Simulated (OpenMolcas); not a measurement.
## Mn⁴⁺: multiconfigurational calculation

System: Mn⁴⁺, among 6 point charges of −2 e at 1.87 Å, octahedron (Oh), whose field is part of the energies.
Method: state-averaged CASSCF, active space 3 electrons in the shell 3d, basis ANO-RCC-VTZP, DKH2 scalar Hamiltonian, spin-orbit coupling by RASSI with atomic mean-field integrals (OpenMolcas).

Input:
```
&GATEWAY
Coord
1

Mn 0.0 0.0 0.0
Basis=ANO-RCC-VTZP
Group=XYZ
NoMove
AngMom=0.0 0.0 0.0
AMFI
XField
3 Angstrom 0
1.870000 0.000000 0.000000 -2.000000
0.000000 1.870000 0.000000 -2.000000
0.000000 0.000000 1.870000 -2.000000
&SEWARD
&RASSCF
FileOrb=start.orb
Symmetry=1
Spin=4
nActEl=3 0 0
Inactive=3 6
Ras2=5 0
CIRoot=10 10 1
SDav=10
CIMx=300
Iter=120 100
PrWF=0.3
OrbListing=Nothing
MaxOrb=0
>>> COPY $Project.JobIph JOB001
&RASSCF
FileOrb=start.orb
Symmetry=1
Spin=2
nActEl=3 0 0
Inactive=3 6
Ras2=5 0
CIRoot=40 40 1
SDav=40
CIMx=300
Iter=120 100
PrWF=0.3
OrbListing=Nothing
MaxOrb=0
>>> COPY $Project.JobIph JOB002
&RASSI
NrOfJobIphs=2 10 40
1 2 3 4 5 6 7 8 9 10
1 2 3 4 5 6 7 8 9 10 11 12 13 14 15 16 17 18 19 20 21 22 23 24 25 26 27
28 29 30 31 32 33 34 35 36 37 38 39 40
IphNames
JOB001
JOB002
EJob
SpinOrbit
DIPRint=1.0
SOCoupling=1000.0
Subsets=2
Property=9
'ANGMOM' 1 'ANGMOM' 2 'ANGMOM' 3 'MLTPL  1' 1 'MLTPL  1' 2 'MLTPL  1' 3
'AMFI' 1 'AMFI' 2 'AMFI' 3
SOProperty=3
'ANGMOM' 1 'ANGMOM' 2 'ANGMOM' 3
```

The file start.orb holds starting orbitals from an earlier step. A driver script formed the levels outside the program, from RASSI's spin-orbit matrix and the active-space energies, averaged over the components of each term or state.

Hardware: 1 thread of Arm Neoverse V2, 24 GiB of memory available, shared host.

Run as:
```bash
OMP_NUM_THREADS=1 MOLCAS_MEM=1689 MOLCAS_PROJECT=a pymolcas a.inp > a.log  # once for each step of the input, in one work folder
```

The program's output (extracts):
```
--- SEWARD ---
Basis set label: MN.ANO-RCC...6S5P3D2F1G.

      Electronic valence basis set:
      ------------------
      Associated Effective Charge  25.000000 au
      Associated Actual Charge     25.000000 au
      Nuclear Model: Point charge

      Shell  nPrim  nBasis  Cartesian Spherical Contaminant
         s      21       6        X
         p      15       5        X
         d      10       3                 X
         f       6       2                 X
         g       4       1                 X
                  Relativistic Douglas-Kroll-Hess integrals:
                    - DKH order of Hamiltonian: 2
                    - DKH order of Properties : 0
                  Atomic mean-field integrals
--- RASSCF ---
Wave function specifications:
      -----------------------------

      Number of closed shell electrons          18
      Number of electrons in active shells       3
      Max number of holes in RAS1 space          0
      Max nr of electrons in RAS3 space          0
      Number of inactive orbitals                9
      Number of active orbitals                  5
      Number of secondary orbitals              45
      Spin quantum number                      1.5
      State symmetry                             1
Orbital specifications:
      -----------------------

      Symmetry species                           1   2
                                                ag  au
      Frozen orbitals                            0   0
      Inactive orbitals                          3   6
      Active orbitals                            5   0
      RAS1 orbitals                              0   0
      RAS2 orbitals                              5   0
      RAS3 orbitals                              0   0
      Secondary orbitals                        22  23
      Deleted orbitals                           0   0
      Number of basis functions                 30  29
      Number of CSFs                            10
      Number of root(s) required                10
      Iter CI   SX   CI       RASSCF       Energy    max ROT     max BLB   max BLB  Level Ln srch  Step   QN
          iter iter root      energy       change     param      element    value   shift minimum  type update
 Nr of preliminary CI iterations:   1
      Total energies have been shifted. Add                -1000.00 au
        1   1   10    0  -166.70624512    0.00E+00  -2.38E-01*   5  11 2 -5.91E-01*  0.00   0.00    SX    NO
        2   1   10    0  -167.09285979   -3.87E-01*  3.07E-02    6  12 2  2.25E-01*  0.19   0.00    SX    NO
        3   1    9    0  -167.11516532   -2.23E-02* -1.62E-02    6  12 2 -5.79E-02*  0.08   0.00    SX    NO
        4   1    9    0  -167.11757801   -2.41E-03* -7.41E-03    4  10 2  2.61E-02*  0.12   0.00    SX    NO
        5   1    8    0  -167.11795826   -3.80E-04*  2.49E-03    4  10 2 -9.72E-03*  0.11   0.72    QN   YES
        6   1    7    0  -167.11802823   -7.00E-05* -1.39E-04    7  20 1 -1.10E-04*  0.11   1.01    QN   YES
        7   1    6    0  -167.11802827   -4.07E-08*  3.72E-05    5  18 1  3.12E-05   0.11   0.74    QN   YES
        8   1    4    0  -167.11802828   -5.95E-09  -9.25E-07    3  11 1 -4.18E-06   0.11   1.01    QN   YES
      Convergence after  8 iterations
        9   1    4    0  -167.11802828   -7.73E-12  -9.25E-07    3  11 1 -5.69E-07   0.11   1.01    QN   YES
      Natural orbitals and occupation numbers for root  1
      sym 1:   1.000000   1.000000  -0.000000   1.000000   0.000000
      Natural orbitals and occupation numbers for root  2
      sym 1:   1.000000   0.857259   0.857259   0.142741   0.142741
      Natural orbitals and occupation numbers for root  3
      sym 1:   1.000000   0.143700   0.856300   0.856300   0.143700
::    RASSCF root number  1 Total energy:  -1167.16450389
::    RASSCF root number  2 Total energy:  -1167.14855717
::    RASSCF root number  3 Total energy:  -1167.14855717
::    RASSCF root number  4 Total energy:  -1167.14855717
::    RASSCF root number  5 Total energy:  -1167.13618495
::    RASSCF root number  6 Total energy:  -1167.13618495
::    RASSCF root number  7 Total energy:  -1167.13618495
::    RASSCF root number  8 Total energy:  -1167.05385084
::    RASSCF root number  9 Total energy:  -1167.05385084
::    RASSCF root number 10 Total energy:  -1167.05385084
--- RASSCF ---
Wave function specifications:
      -----------------------------

      Number of closed shell electrons          18
      Number of electrons in active shells       3
      Max number of holes in RAS1 space          0
      Max nr of electrons in RAS3 space          0
      Number of inactive orbitals                9
      Number of active orbitals                  5
      Number of secondary orbitals              45
      Spin quantum number                      0.5
      State symmetry                             1
Orbital specifications:
      -----------------------

      Symmetry species                           1   2
                                                ag  au
      Frozen orbitals                            0   0
      Inactive orbitals                          3   6
      Active orbitals                            5   0
      RAS1 orbitals                              0   0
      RAS2 orbitals                              5   0
      RAS3 orbitals                              0   0
      Secondary orbitals                        22  23
      Deleted orbitals                           0   0
      Number of basis functions                 30  29
      Number of CSFs                            40
      Number of root(s) required                40
      Iter CI   SX   CI       RASSCF       Energy    max ROT     max BLB   max BLB  Level Ln srch  Step   QN
          iter iter root      energy       change     param      element    value   shift minimum  type update
 Nr of preliminary CI iterations:   1
      Total energies have been shifted. Add                -1000.00 au
        1   1    7    0  -166.98501287    0.00E+00  -1.30E-02    6  14 1 -1.17E-02*  0.11   0.00    SX    NO
        2   1    9    0  -166.98575581   -7.43E-04*  3.52E-03    6  10 2 -1.20E-02*  0.09   0.00    SX    NO
        3   1    8    0  -166.98582067   -6.49E-05* -1.72E-03    6  10 2  3.24E-03*  0.10   0.00    SX    NO
        4   1    8    0  -166.98583052   -9.85E-06* -6.63E-04    6  10 2 -1.64E-03*  0.09   0.00    SX    NO
        5   1    7    0  -166.98583218   -1.66E-06*  1.98E-04    6  10 2  6.40E-04*  0.09   0.71    QN   YES
        6   1    5    0  -166.98583253   -3.48E-07*  1.79E-06    3  11 1  6.16E-06   0.09   1.00    QN   YES
        7   1    3    0  -166.98583253   -4.39E-11  -3.19E-07    3  11 1  9.85E-07   0.09   1.10    QN   YES
      Convergence after  7 iterations
        8   1    3    0  -166.98583253    0.00E+00  -3.19E-07    3  10 1  9.59E-08   0.09   1.10    QN   YES
      Natural orbitals and occupation numbers for root  1
      sym 1:   0.919569   0.838897   0.150450   0.951219   0.139864
      Natural orbitals and occupation numbers for root  2
      sym 1:   0.967560   0.886888   0.139864   0.855238   0.150450
      Natural orbitals and occupation numbers for root  3
      sym 1:   0.857424   0.791936   0.171145   0.885652   0.293843
::    RASSCF root number  1 Total energy:  -1167.06249511
::    RASSCF root number  2 Total energy:  -1167.06249511
::    RASSCF root number  3 Total energy:  -1167.06016502
::    RASSCF root number  4 Total energy:  -1167.06016502
::    RASSCF root number  5 Total energy:  -1167.06016502
::    RASSCF root number  6 Total energy:  -1167.05642069
::    RASSCF root number  7 Total energy:  -1167.05084197
::    RASSCF root number  8 Total energy:  -1167.05084197
::    RASSCF root number  9 Total energy:  -1167.05084197
::    RASSCF root number 10 Total energy:  -1167.03104491
::    RASSCF root number 11 Total energy:  -1167.03104491
::    RASSCF root number 12 Total energy:  -1167.03104491
::    RASSCF root number 13 Total energy:  -1167.02976404
::    RASSCF root number 14 Total energy:  -1167.02976404
::    RASSCF root number 15 Total energy:  -1167.02976404
::    RASSCF root number 16 Total energy:  -1167.02191096
::    RASSCF root number 17 Total energy:  -1167.02191096
::    RASSCF root number 18 Total energy:  -1167.01745296
::    RASSCF root number 19 Total energy:  -1167.01745296
::    RASSCF root number 20 Total energy:  -1167.01745296
::    RASSCF root number 21 Total energy:  -1167.01480010
::    RASSCF root number 22 Total energy:  -1167.01480010
::    RASSCF root number 23 Total energy:  -1167.01480010
::    RASSCF root number 24 Total energy:  -1167.00684011
::    RASSCF root number 25 Total energy:  -1167.00684011
::    RASSCF root number 26 Total energy:  -1167.00684011
::    RASSCF root number 27 Total energy:  -1166.99869506
::    RASSCF root number 28 Total energy:  -1166.99869506
::    RASSCF root number 29 Total energy:  -1166.93671198
::    RASSCF root number 30 Total energy:  -1166.93408689
--- RASSI ---
SPIN-FREE ENERGIES:
  (Shifted by EMIN (a.u.) =      -1167.1645038863)

 SF State       Relative EMIN(au)   Rel lowest level(eV)    D:o, cm**(-1)      L_eff

     1             0.0000000000        0.0000000000              0.0000         3.0
     2             0.0159467117        0.4339321307           3499.8987         3.0
     3             0.0159467117        0.4339321307           3499.8987         3.0
     4             0.0159467117        0.4339321307           3499.8987         3.0
     5             0.0283189349        0.7705974764           6215.2878         3.0
     6             0.0283189349        0.7705974764           6215.2878         3.0
     7             0.0283189349        0.7705974764           6215.2878         3.0
    11             0.1020087717        2.7758000862          22388.3376         4.0
    12             0.1020087717        2.7758000862          22388.3376         4.0
    13             0.1043388628        2.8392050961          22899.7334         4.1
    14             0.1043388628        2.8392050961          22899.7334         4.1
    15             0.1043388628        2.8392050961          22899.7334         4.1
    16             0.1080831942        2.9410935442          23721.5192         4.0
     8             0.1106530441        3.0110227235          24285.5361         1.0
     9             0.1106530441        3.0110227235          24285.5361         1.0
    10             0.1106530441        3.0110227235          24285.5361         1.0
    17             0.1136619156        3.0928982869          24945.9070         3.9
    18             0.1136619156        3.0928982869          24945.9070         3.9
    19             0.1136619156        3.0928982869          24945.9070         3.9
    20             0.1334589780        3.6316037978          29290.8600         3.9
    21             0.1334589780        3.6316037978          29290.8600         3.9
    22             0.1334589780        3.6316037978          29290.8600         3.9
    23             0.1347398450        3.6664579660          29571.9778         4.5
    24             0.1347398450        3.6664579660          29571.9778         4.5
    25             0.1347398450        3.6664579660          29571.9778         4.5
    26             0.1425929286        3.8801512565          31295.5304         4.2
    27             0.1425929286        3.8801512565          31295.5304         4.2
    28             0.1470509216        4.0014594252          32273.9468         3.7
    29             0.1470509216        4.0014594252          32273.9468         3.7
    30             0.1470509216        4.0014594252          32273.9468         3.7
    31             0.1497037864        4.0736475549          32856.1833         4.6
    32             0.1497037864        4.0736475549          32856.1833         4.6
    33             0.1497037864        4.0736475549          32856.1833         4.6
    34             0.1576637765        4.2902499196          34603.1992         2.9
    35             0.1576637765        4.2902499196          34603.1992         2.9
    36             0.1576637765        4.2902499196          34603.1992         2.9
    37             0.1658088234        4.5118879375          36390.8304         3.3
    38             0.1658088234        4.5118879375          36390.8304         3.3
    39             0.2277919075        6.1985335778          49994.5449         3.0
    40             0.2304169921        6.2699657690          50570.6844         3.0
Eigenvalues of complex Hamiltonian:
   -----------------------------------
  (Shifted by EMIN (a.u.) =      -1167.1645038863)

 SO State       Relative EMIN(au)   Rel lowest level(eV)    D:o, cm**(-1)     J-value

     1            -0.0004655121        0.0000000000              0.0000         2.5
     2            -0.0004655121        0.0000000000              0.0000         2.5
     3            -0.0004655121        0.0000000000              0.0000         2.5
     4            -0.0004655121        0.0000000000              0.0000         2.5
     5             0.0150072432        0.4210351233           3395.8773         2.4
     6             0.0150072432        0.4210351233           3395.8773         2.4
     7             0.0154767506        0.4338110697           3498.9222         2.6
     8             0.0154767506        0.4338110697           3498.9222         2.6
     9             0.0154767506        0.4338110697           3498.9222         2.5
    10             0.0154767506        0.4338110697           3498.9222         2.5
    11             0.0159162786        0.4457712341           3595.3875         2.6
    12             0.0159162786        0.4457712341           3595.3875         2.9
    13             0.0159162786        0.4457712341           3595.3875         2.6
    14             0.0159162786        0.4457712341           3595.3875         2.9
    15             0.0163050190        0.4563494000           3680.7061         2.9
    16             0.0163050190        0.4563494000           3680.7061         2.9
    17             0.0269246692        0.7453248031           6011.4499         2.4
    18             0.0269246692        0.7453248031           6011.4499         2.4
    19             0.0273888389        0.7579555037           6113.3234         2.8
    20             0.0273888389        0.7579555037           6113.3234         2.8
    21             0.0273888389        0.7579555037           6113.3234         2.6
    22             0.0273888389        0.7579555037           6113.3234         2.6
    23             0.0294811461        0.8148900835           6572.5318         2.7
    24             0.0294811461        0.8148900835           6572.5318         2.7
    25             0.0294811461        0.8148900835           6572.5318         3.7
    26             0.0294811461        0.8148900835           6572.5318         3.7
    27             0.0306853681        0.8476586334           6836.8280         3.5
    28             0.0306853681        0.8476586334           6836.8280         3.5
    29             0.1013556006        2.7706936281          22347.1512         3.3
    30             0.1013556006        2.7706936281          22347.1512         3.3
    31             0.1013556006        2.7706936281          22347.1512         2.7
    32             0.1013556006        2.7706936281          22347.1512         2.7
    33             0.1040493420        2.8439940651          22938.3591         2.9
    34             0.1040493420        2.8439940651          22938.3591         2.9
    35             0.1043930545        2.8533469595          23013.7953         3.5
    36             0.1043930545        2.8533469595          23013.7953         3.5
    37             0.1043930545        2.8533469595          23013.7953         3.5
    38             0.1043930545        2.8533469595          23013.7953         3.6
    39             0.1088243794        2.9739294524          23986.3587         2.8
    40             0.1088243794        2.9739294524          23986.3587         2.8
    41             0.1089586952        2.9775843717          24015.8376         1.9
Weights of the five most important spin-orbit-free states for each spin-orbit state.

 SO State  Total energy (au)           Spin-free states, spin, and weights
 -------------------------------------------------------------------------------------------------------
    1        -0.000466       1 1.5  0.9748    2 1.5  0.0104    3 1.5  0.0078    4 1.5  0.0063   18 0.5  0.0002
    2        -0.000466       1 1.5  0.9748    4 1.5  0.0097    2 1.5  0.0079    3 1.5  0.0069   19 0.5  0.0001
    3        -0.000466       1 1.5  0.9748    3 1.5  0.0096    2 1.5  0.0080    4 1.5  0.0068   18 0.5  0.0001
    4        -0.000466       1 1.5  0.9748    4 1.5  0.0099    3 1.5  0.0084    2 1.5  0.0062   17 0.5  0.0002
    5         0.015007       4 1.5  0.3304    2 1.5  0.3304    3 1.5  0.3304    6 1.5  0.0028    5 1.5  0.0028
    6         0.015007       4 1.5  0.3304    3 1.5  0.3304    2 1.5  0.3304    6 1.5  0.0028    5 1.5  0.0028
    7         0.015477       4 1.5  0.3903    3 1.5  0.3001    2 1.5  0.2446    7 1.5  0.0227    6 1.5  0.0215
    8         0.015477       4 1.5  0.3791    3 1.5  0.3561    2 1.5  0.1998    7 1.5  0.0224    6 1.5  0.0202
    9         0.015477       2 1.5  0.4234    3 1.5  0.2670    4 1.5  0.2446    5 1.5  0.0268    1 1.5  0.0169
   10         0.015477       2 1.5  0.3789    3 1.5  0.3235    4 1.5  0.2326    5 1.5  0.0285    1 1.5  0.0169
   11         0.015916       4 1.5  0.3942    3 1.5  0.3011    2 1.5  0.2736    7 1.5  0.0111    1 1.5  0.0075
   12         0.015916       2 1.5  0.3723    3 1.5  0.3448    4 1.5  0.2517    6 1.5  0.0101    5 1.5  0.0087
```

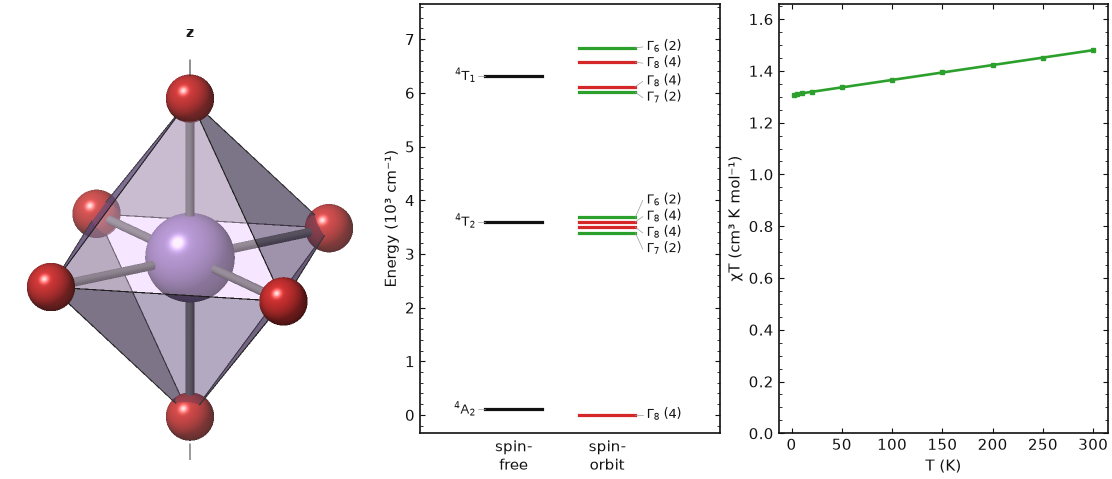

Fig. 1: Mn⁴⁺ (3d³) among 6 point charges of −2 e at 1.87 Å, arranged as: octahedron (Oh), with its levels and susceptibility. Labels give the representation in O, Td, D4 or D3 as the site allows (double group for half-integer spin) where it could be assigned and, in brackets, the degeneracy; spin-free states, where drawn, share the zero of the spin-orbit levels. Powder susceptibility by Van Vleck's formula. The ground level is Γ₈, 4-fold degenerate, 100 % from states of spin multiplicity 4. The next level lies at 3,400 cm⁻¹ (Γ₇). The lowest spin-free state is ⁴A₂, from the free-ion F term; of the same spin there follow at 3,500 cm⁻¹ (⁴T₂) and 6,220 cm⁻¹ (⁴T₁) above it. A ligand-field fit to the spin-free states gives |10Dq| = 3,660 cm⁻¹, B = 1,330 and C = 5,000 cm⁻¹ (rms misfit 80 cm⁻¹). χT is 1.31 cm³ K mol⁻¹ at 2 K and 1.48 at 300 K, an effective moment of 3.44 μB.

Summary:

| quantity | value |
| --- | --- |
| outcome | converged |
| energy of the lowest spin-free term | −1167.16450 hartree |
| energy of the lowest spin-orbit level | −1167.16497 hartree |
| largest spread among components of a term | 0.0 cm⁻¹ |
| wall time | 8.8 s |

Remarks:

Without dynamic correlation the splittings between terms come out too large, often by 20 to 50 %. To bear in mind: point charges lack covalency, field too small at true ligand charges.
